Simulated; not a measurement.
# Run report: TiO₂, geometry relaxation (part 1 of 3)

- system: TiO₂ (C2/m, 12 atoms in the cell)
- method: DFT PBEsol, scalar-relativistic, plane waves, PAW, no spin polarisation

The structure derives from a Materials Project entry. Figures and captions count atoms from 1; the log counts them from 0 in places.

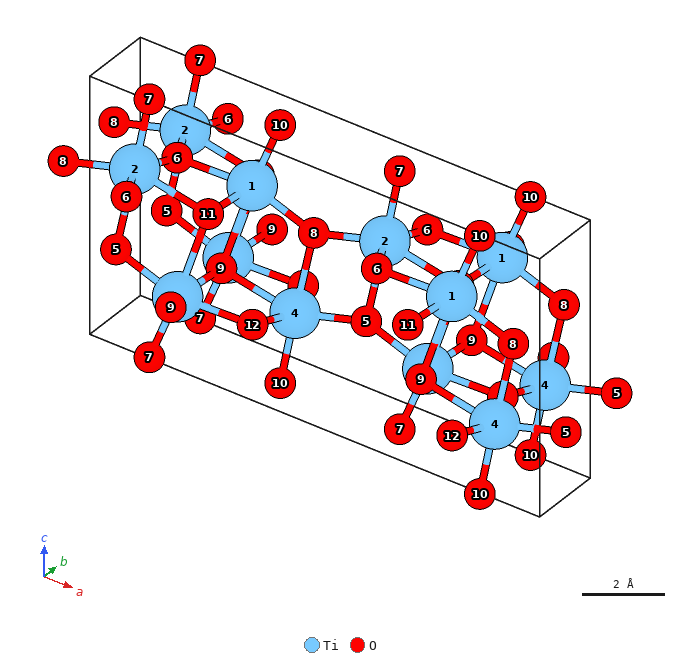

The input geometry (ball-and-stick view of the cell 2 times as large as that of the calculation, set on its symmetry axes, seen slightly off an axis; bonded neighbours outside the cell are drawn too; atoms are numbered from 1 in the order of the input).

Results in brief:

| quantity | value |
| --- | --- |
| outcome | converged |
| space group (tolerance 0.01 Å) | C2/m (12) |
| electrons treated | 96 |
| free energy | −14399.4501 eV |
| Fermi energy | 7.862 eV |
| gap on the k-point mesh | 2.82 eV |
| pressure | −0.01 GPa |
| final volume | 141.72 Å³ |
| largest force (length of the vector) at the end | 0.002 eV/Å |
| final cell | a = 6.359 Å, b = 6.359 Å, c = 6.533 Å, α = 106.19°, β = 106.19°, γ = 34.11° |
| hardware | 4 threads of Intel Xeon @ 2.50GHz (Skylake/Cascade Lake), 189 GiB of memory available, shared host |
| wall time | 2.4 min (CPU time 8.7 min) |
| peak memory | 0.79 GiB |

Input:
```yaml
crystal:
  lattice:
    - [6.1535771931, -1.8834685, 0.0]
    - [6.1535771931, 1.8834685, 0.0]
    - [-1.9283261078, 0.0, 6.3289668713]
  atoms:
    - { symbol: Ti, position: [0.804714, 0.804714, 0.716238] }
    - { symbol: Ti, position: [0.099929, 0.099929, 0.710398] }
    - { symbol: Ti, position: [0.195286, 0.195286, 0.283762] }
    - { symbol: Ti, position: [0.900071, 0.900071, 0.289602] }
    - { symbol: O, position: [0.0583525, 0.0583525, 0.369979] }
    - { symbol: O, position: [0.638069, 0.638069, 0.706603] }
    - { symbol: O, position: [0.1328115, 0.1328115, 0.004709] }
    - { symbol: O, position: [0.9416475, 0.9416475, 0.630021] }
    - { symbol: O, position: [0.7365115, 0.7365115, 0.3475] }
    - { symbol: O, position: [0.8671885, 0.8671885, 0.995291] }
    - { symbol: O, position: [0.2634885, 0.2634885, 0.6525] }
    - { symbol: O, position: [0.361931, 0.361931, 0.293397] }
basis:
  ecutwfc: 420
kpoints:
  mp_grid: { grid: [6, 6, 4] }
hamiltonian:
  xc: pbesol
scf:
  occupations: { method: gaussian, width: 0.02 }
output:
  forces: true
  stress: true
  eigenvalues: true
relax:
  adjacent_minimum: "off"
  f_tol: 0.005
  max_steps: 80
  cell: { stress_tol: 0.05 }
```

Command:
```bash
dft run input.yaml --threads 4 --pin off --max-ram 10240MiB --backend cpu --events-out ev --progress --plain --runs-dir out
```

What the program printed:
```
Engine: dft, x86_64-unknown-linux-gnu
Pseudopotentials: kind: paw
Pseudopotential: Ti, paw, valence charge 12, recommended cutoff 420 eV (normal), Ti.paw
Pseudopotential: O, paw, valence charge 6, recommended cutoff 420 eV (normal), O.paw
Functional definition: PBEsol
  exchange = pbesol_x
  correlation = pbesol_c
Crystal: 12 atoms, lattice volume = 146.706 Å³
Basis set: ecut = 420 eV, 2869 PW (Γ), exchange–correlation on 90×90×90 points (8 copies of the dense FFT grid, shifted against one another)
Bands: 60, of which v1, the nominal top of the filled ones, is band 48 counted from 1 (47 counted from 0)
Symmetry: 4 space group operations
Space group: C2/m (ITA 12), of the structure as read, at distance tolerance 5.3e-5 Å
k-points: 47 of 144
Non-local potential: Ti, projectors of the file, l = 0: 3, l = 1: 2, l = 2: 3, l = 3: 1
Non-local potential: O, projectors of the file, l = 0: 2, l = 1: 2, l = 2: 1
PAW form: soft (Blöchl's): semilocal exchange-correlation on the pseudo side does not see the compensation charge
PAW frozen core: Ti, regenerated for the run's functional, and the local potential with it (the file was generated under x = pbe(κ = 0.804, μ = 0.2195149727645171), c = pbe(β = 0.06672455060314922))
PAW frozen core: O, regenerated for the run's functional, and the local potential with it (the file was generated under x = pbe(κ = 0.804, μ = 0.2195149727645171), c = pbe(β = 0.06672455060314922))
PAW one-centre angular grid: Ti, 590 points (default); XC on 64 Gauss nodes
PAW one-centre angular grid: O, 110 points (default); XC on 64 Gauss nodes
Initial density: superposition of atomic densities (neutral atoms: chi_scale 0, normalization atom), corrected by the library's trained network
Initial wavefunctions: pseudopotential atomic-orbital guess
Functional: x = pbesol(κ = 0.804, μ = 0.12345679012345678), c = pbesol(β = 0.046)
SCF iter   1: F=—  HF=-14399.434928 eV  |F-HF|=—  |Δ(HF+E_count)|=         —  Δρ=1.92e-2  dr2=4.79e-1  ethr=1.77e-3  ⟨swp⟩=5.0  Hψ=10534  notcnv=0
preconditioner: auto → Resta (q_TF=auto, 2.542 Å⁻¹)  ε∞=7.7  [insulator: Δε(μ)=2.517 eV  Ē_g=9.485 eV  σ=0.020 eV  W_gap=1.00  n_scr=44 (ndim 8)  ℏωp=24.5 eV  f_vac=0.131  D(μ)=0.00/eV (n_scr^D=0)  ε∞_Penn≈7.7]
SCF iter   2: F=—  HF=-14399.366134 eV  |F-HF|=—  |Δ(HF+E_count)|=   6.88e-2  Δρ=1.03e-2  dr2=1.39e-1  ethr=4.99e-4  ⟨swp⟩=2.1  Hψ=4894  notcnv=0  defer=253
SCF iter   3: F=—  HF=-14399.341606 eV  |F-HF|=—  |Δ(HF+E_count)|=   2.45e-2  Δρ=2.66e-3  dr2=7.67e-3  ethr=1.45e-4  ⟨swp⟩=2.1  Hψ=4009  notcnv=0  defer=253
SCF iter   4: F=—  HF=-14399.340249 eV  |F-HF|=—  |Δ(HF+E_count)|=   1.36e-3  Δρ=7.64e-4  dr2=7.26e-4  ethr=7.99e-6  ⟨swp⟩=2.0  Hψ=4896  notcnv=0  defer=253
SCF iter   5: F=—  HF=-14399.340241 eV  |F-HF|=—  |Δ(HF+E_count)|=   7.76e-6  Δρ=3.70e-4  dr2=2.63e-4  ethr=7.56e-7  ⟨swp⟩=2.0  Hψ=3980  notcnv=0  defer=253
SCF iter   6: F=—  HF=-14399.340248 eV  |F-HF|=—  |Δ(HF+E_count)|=   6.17e-6  Δρ=9.52e-5  dr2=2.08e-5  ethr=2.74e-7  ⟨swp⟩=2.0  Hψ=3634  notcnv=0  defer=253
SCF iter   7: F=—  HF=-14399.340419 eV  |F-HF|=—  |Δ(HF+E_count)|=   1.71e-4  Δρ=1.09e-4  dr2=2.14e-5  ethr=2.16e-8  ⟨swp⟩=2.0  Hψ=4539  notcnv=0  defer=253
SCF iter   8: F=—  HF=-14399.340419 eV  |F-HF|=—  |Δ(HF+E_count)|=   1.80e-7  Δρ=3.68e-5  dr2=2.89e-6  ethr=2.16e-8  ⟨swp⟩=2.0  Hψ=3714  notcnv=0  defer=253
SCF iter   9: F=—  HF=-14399.340420 eV  |F-HF|=—  |Δ(HF+E_count)|=   8.56e-7  Δρ=1.13e-5  dr2=3.32e-7  ethr=3.01e-9  ⟨swp⟩=2.0  Hψ=3703  notcnv=0  defer=253
SCF iter  10: F=—  HF=-14399.340420 eV  |F-HF|=—  |Δ(HF+E_count)|=   5.42e-7  Δρ=9.11e-6  dr2=1.59e-7  ethr=1.04e-10  ⟨swp⟩=10.6  Hψ=12051  notcnv=0
SCF iter  11: F=-14399.340420 eV  HF=-14399.340420 eV  |F-HF|=3.89e-8  |Δ(HF+E_count)|=   4.79e-8  Δρ=7.63e-6  dr2=9.55e-8  ethr=1.04e-10  ⟨swp⟩=5.1  Hψ=9227  notcnv=0
SCF 1 converged in 11 iterations: F = -14399.340420 eV  dr2 = 9.55e-8
  greatest PAW one-centre occupation: 0.999 electrons in one spin orbital (limit 2), on the Ti atom at site 3 (counted from 0), in its partial waves of l = 0
relax step   1: F+E_penalty+E_count = -14399.34042024 eV  Δ(F+E_penalty+E_count) = +0.000e0 eV  max|allowed force component| = 1.528e-1 eV/Å  Δτ_max = 0.0000 Å  P = -6.682 GPa  Ω = 146.706 Å³  (11 SCF iters, dr2 threshold 1.00e-7 eV, accepted)
Crystal: 12 atoms, lattice volume = 143.062 Å³
Basis set: ecut = 420 eV, 2805 PW (Γ), exchange–correlation on 90×90×90 points (8 copies of the dense FFT grid, shifted against one another)
Initial density: handed on by an earlier stage of this run
Initial wavefunctions: those handed on with the density
iter 1 solved again at ethr=2.25e-5 eV; its pass at ethr=3.10e-3 eV (dr2=2.16e-2 eV) is discarded
SCF iter   1: F=—  HF=-14399.459976 eV  |F-HF|=—  |Δ(HF+E_count)|=         —  Δρ=4.06e-3  dr2=2.31e-2  ethr=2.25e-5  ⟨swp⟩=2.0  Hψ=15867  notcnv=0
preconditioner: auto → Resta (q_TF=auto, 2.553 Å⁻¹)  ε∞=7.4  [insulator: Δε(μ)=2.810 eV  Ē_g=9.798 eV  σ=0.020 eV  W_gap=1.00  n_scr=44 (ndim 8)  ℏωp=24.8 eV  f_vac=0.120  D(μ)=0.00/eV (n_scr^D=0)  ε∞_Penn≈7.4]
SCF iter   2: F=—  HF=-14399.455416 eV  |F-HF|=—  |Δ(HF+E_count)|=   4.56e-3  Δρ=1.84e-3  dr2=7.15e-3  ethr=2.25e-5  ⟨swp⟩=2.0  Hψ=4888  notcnv=0
SCF iter   3: F=—  HF=-14399.454437 eV  |F-HF|=—  |Δ(HF+E_count)|=   9.79e-4  Δρ=9.72e-4  dr2=2.23e-3  ethr=7.45e-6  ⟨swp⟩=2.0  Hψ=4506  notcnv=0
SCF iter   4: F=—  HF=-14399.454074 eV  |F-HF|=—  |Δ(HF+E_count)|=   3.63e-4  Δρ=4.11e-4  dr2=5.60e-4  ethr=2.33e-6  ⟨swp⟩=2.0  Hψ=4044  notcnv=0
SCF iter   5: F=—  HF=-14399.454250 eV  |F-HF|=—  |Δ(HF+E_count)|=   1.76e-4  Δρ=2.94e-4  dr2=1.54e-4  ethr=5.83e-7  ⟨swp⟩=2.0  Hψ=3854  notcnv=0
SCF iter   6: F=—  HF=-14399.454299 eV  |F-HF|=—  |Δ(HF+E_count)|=   4.89e-5  Δρ=1.03e-4  dr2=1.97e-5  ethr=1.60e-7  ⟨swp⟩=2.0  Hψ=4044  notcnv=0
SCF iter   7: F=—  HF=-14399.454341 eV  |F-HF|=—  |Δ(HF+E_count)|=   4.16e-5  Δρ=9.28e-5  dr2=1.18e-5  ethr=2.05e-8  ⟨swp⟩=2.0  Hψ=4324  notcnv=0
SCF iter   8: F=-14399.454349 eV  HF=-14399.454345 eV  |F-HF|=3.37e-6  |Δ(HF+E_count)|=   4.14e-6  Δρ=2.41e-5  dr2=1.19e-6  ethr=1.25e-9  ⟨swp⟩=4.1  Hψ=11454  notcnv=0
SCF 2 converged in 8 iterations: F = -14399.454349 eV  dr2 = 1.19e-6
relax step   2: F+E_penalty+E_count = -14399.45434852 eV  Δ(F+E_penalty+E_count) = -1.139e-1 eV  max|allowed force component| = 4.951e-2 eV/Å  Δτ_max = 0.0092 Å  P = -1.759 GPa  Ω = 143.062 Å³  energy of the carried Pulay correction = +1.583e-2 eV  (8 SCF iters, dr2 threshold 1.20e-6 eV, accepted)
Crystal: 12 atoms, lattice volume = 141.797 Å³
Basis set: ecut = 420 eV, 2775 PW (Γ), exchange–correlation on 90×90×90 points (8 copies of the dense FFT grid, shifted against one another)
iter 1 solved again at ethr=4.00e-6 eV; its pass at ethr=3.10e-3 eV (dr2=3.84e-3 eV) is discarded
SCF iter   1: F=—  HF=-14399.467833 eV  |F-HF|=—  |Δ(HF+E_count)|=         —  Δρ=1.54e-3  dr2=3.34e-3  ethr=4.00e-6  ⟨swp⟩=2.0  Hψ=13649  notcnv=0
preconditioner: auto → Resta (q_TF=auto, 2.557 Å⁻¹)  ε∞=7.4  [insulator: Δε(μ)=2.828 eV  Ē_g=9.850 eV  σ=0.020 eV  W_gap=1.00  n_scr=40 (ndim 8)  ℏωp=24.9 eV  f_vac=0.122  D(μ)=0.00/eV (n_scr^D=0)  ε∞_Penn≈7.4]
SCF iter   2: F=—  HF=-14399.467173 eV  |F-HF|=—  |Δ(HF+E_count)|=   6.60e-4  Δρ=6.85e-4  dr2=9.82e-4  ethr=3.48e-6  ⟨swp⟩=2.0  Hψ=4324  notcnv=0
SCF iter   3: F=—  HF=-14399.467179 eV  |F-HF|=—  |Δ(HF+E_count)|=   6.33e-6  Δρ=3.68e-4  dr2=3.17e-4  ethr=1.02e-6  ⟨swp⟩=2.0  Hψ=3604  notcnv=0
SCF iter   4: F=—  HF=-14399.467127 eV  |F-HF|=—  |Δ(HF+E_count)|=   5.22e-5  Δρ=1.54e-4  dr2=7.21e-5  ethr=3.31e-7  ⟨swp⟩=2.0  Hψ=4044  notcnv=0
SCF iter   5: F=—  HF=-14399.467135 eV  |F-HF|=—  |Δ(HF+E_count)|=   7.47e-6  Δρ=1.11e-4  dr2=2.19e-5  ethr=7.51e-8  ⟨swp⟩=2.0  Hψ=3929  notcnv=0
SCF iter   6: F=—  HF=-14399.467143 eV  |F-HF|=—  |Δ(HF+E_count)|=   8.23e-6  Δρ=4.01e-5  dr2=3.04e-6  ethr=2.28e-8  ⟨swp⟩=2.0  Hψ=4044  notcnv=0
SCF iter   7: F=—  HF=-14399.467149 eV  |F-HF|=—  |Δ(HF+E_count)|=   6.41e-6  Δρ=3.50e-5  dr2=1.66e-6  ethr=1.25e-9  ⟨swp⟩=6.9  Hψ=12249  notcnv=0
SCF iter   8: F=-14399.467150 eV  HF=-14399.467150 eV  |F-HF|=5.04e-7  |Δ(HF+E_count)|=   5.81e-7  Δρ=9.65e-6  dr2=1.79e-7  ethr=1.25e-9  ⟨swp⟩=5.8  Hψ=10604  notcnv=0
the search or the solves at the SCF's close seem to have found levels that the self-consistency loop had missed (the run counts 2). By its estimate they hold under 1e-12 electrons; where the run keeps them, the occupations were computed again with them
SCF 3 converged in 8 iterations: F = -14399.467150 eV  dr2 = 1.79e-7
relax step   3: F+E_penalty+E_count = -14399.46715027 eV  Δ(F+E_penalty+E_count) = -1.280e-2 eV  max|allowed force component| = 4.137e-2 eV/Å  Δτ_max = 0.0059 Å  P = +0.115 GPa  Ω = 141.797 Å³  energy of the carried Pulay correction = +2.141e-2 eV  (8 SCF iters, dr2 threshold 1.20e-6 eV, accepted)
Crystal: 12 atoms, lattice volume = 141.853 Å³
iter 1 solved again at ethr=4.35e-8 eV; its pass at ethr=3.10e-3 eV (dr2=4.18e-5 eV) is discarded
SCF iter   1: F=—  HF=-14399.466908 eV  |F-HF|=—  |Δ(HF+E_count)|=         —  Δρ=2.24e-4  dr2=4.40e-5  ethr=4.35e-8  ⟨swp⟩=2.4  Hψ=13073  notcnv=0
preconditioner: auto → Resta (q_TF=auto, 2.556 Å⁻¹)  ε∞=7.4  [insulator: Δε(μ)=2.824 eV  Ē_g=9.842 eV  σ=0.020 eV  W_gap=1.00  n_scr=40 (ndim 8)  ℏωp=24.9 eV  f_vac=0.124  D(μ)=0.00/eV (n_scr^D=0)  ε∞_Penn≈7.4]
SCF iter   2: F=—  HF=-14399.467077 eV  |F-HF|=—  |Δ(HF+E_count)|=   1.70e-4  Δρ=1.14e-4  dr2=1.01e-5  ethr=4.35e-8  ⟨swp⟩=2.0  Hψ=3760  notcnv=0
SCF iter   3: F=—  HF=-14399.467076 eV  |F-HF|=—  |Δ(HF+E_count)|=   1.37e-6  Δρ=5.71e-5  dr2=3.69e-6  ethr=1.06e-8  ⟨swp⟩=2.2  Hψ=4228  notcnv=0
SCF iter   4: F=—  HF=-14399.467075 eV  |F-HF|=—  |Δ(HF+E_count)|=   5.07e-7  Δρ=1.96e-5  dr2=5.80e-7  ethr=3.84e-9  ⟨swp⟩=2.0  Hψ=4040  notcnv=0
SCF iter   5: F=-14399.467075 eV  HF=-14399.467075 eV  |F-HF|=1.46e-8  |Δ(HF+E_count)|=   5.67e-8  Δρ=7.91e-6  dr2=1.04e-7  ethr=1.11e-10  ⟨swp⟩=3.6  Hψ=11264  notcnv=0
SCF 4 converged in 5 iterations: F = -14399.467075 eV  dr2 = 1.04e-7
relax step   4: F+E_penalty+E_count = -14399.46707531 eV  Δ(F+E_penalty+E_count) = +7.496e-5 eV  max|allowed force component| = 2.965e-2 eV/Å  Δτ_max = 0.0017 Å  P = +0.038 GPa  Ω = 141.853 Å³  energy of the carried Pulay correction = +2.116e-2 eV  (5 SCF iters, dr2 threshold 1.07e-7 eV, accepted)
Crystal: 12 atoms, lattice volume = 141.870 Å³
Basis set: ecut = 420 eV, 2777 PW (Γ), exchange–correlation on 90×90×90 points (8 copies of the dense FFT grid, shifted against one another)
iter 1 solved again at ethr=1.18e-6 eV; its pass at ethr=3.10e-3 eV (dr2=1.13e-3 eV) is discarded
SCF iter   1: F=—  HF=-14399.467153 eV  |F-HF|=—  |Δ(HF+E_count)|=         —  Δρ=8.98e-4  dr2=1.16e-3  ethr=1.18e-6  ⟨swp⟩=2.4  Hψ=12153  notcnv=0
preconditioner: auto → Resta (q_TF=auto, 2.556 Å⁻¹)  ε∞=7.4  [insulator: Δε(μ)=2.816 eV  Ē_g=9.840 eV  σ=0.020 eV  W_gap=1.00  n_scr=40 (ndim 8)  ℏωp=24.9 eV  f_vac=0.124  D(μ)=0.00/eV (n_scr^D=0)  ε∞_Penn≈7.4]
SCF iter   2: F=—  HF=-14399.466939 eV  |F-HF|=—  |Δ(HF+E_count)|=   2.14e-4  Δρ=4.44e-4  dr2=2.04e-4  ethr=1.18e-6  ⟨swp⟩=2.1  Hψ=4393  notcnv=0
SCF iter   3: F=—  HF=-14399.466894 eV  |F-HF|=—  |Δ(HF+E_count)|=   4.51e-5  Δρ=2.30e-4  dr2=6.61e-5  ethr=2.13e-7  ⟨swp⟩=2.0  Hψ=3955  notcnv=0
SCF iter   4: F=—  HF=-14399.467061 eV  |F-HF|=—  |Δ(HF+E_count)|=   1.68e-4  Δρ=8.04e-5  dr2=9.02e-6  ethr=6.89e-8  ⟨swp⟩=2.0  Hψ=4044  notcnv=0
SCF iter   5: F=—  HF=-14399.467030 eV  |F-HF|=—  |Δ(HF+E_count)|=   3.10e-5  Δρ=2.98e-5  dr2=1.19e-6  ethr=9.40e-9  ⟨swp⟩=2.0  Hψ=4042  notcnv=0
SCF iter   6: F=—  HF=-14399.467030 eV  |F-HF|=—  |Δ(HF+E_count)|=   1.16e-7  Δρ=2.00e-5  dr2=5.57e-7  ethr=1.24e-9  ⟨swp⟩=2.0  Hψ=4130  notcnv=0
SCF iter   7: F=-14399.467030 eV  HF=-14399.467030 eV  |F-HF|=2.74e-8  |Δ(HF+E_count)|=   2.76e-8  Δρ=4.86e-6  dr2=3.80e-8  ethr=5.72e-11  ⟨swp⟩=3.7  Hψ=11311  notcnv=0
SCF 5 converged in 7 iterations: F = -14399.467030 eV  dr2 = 3.80e-8
```
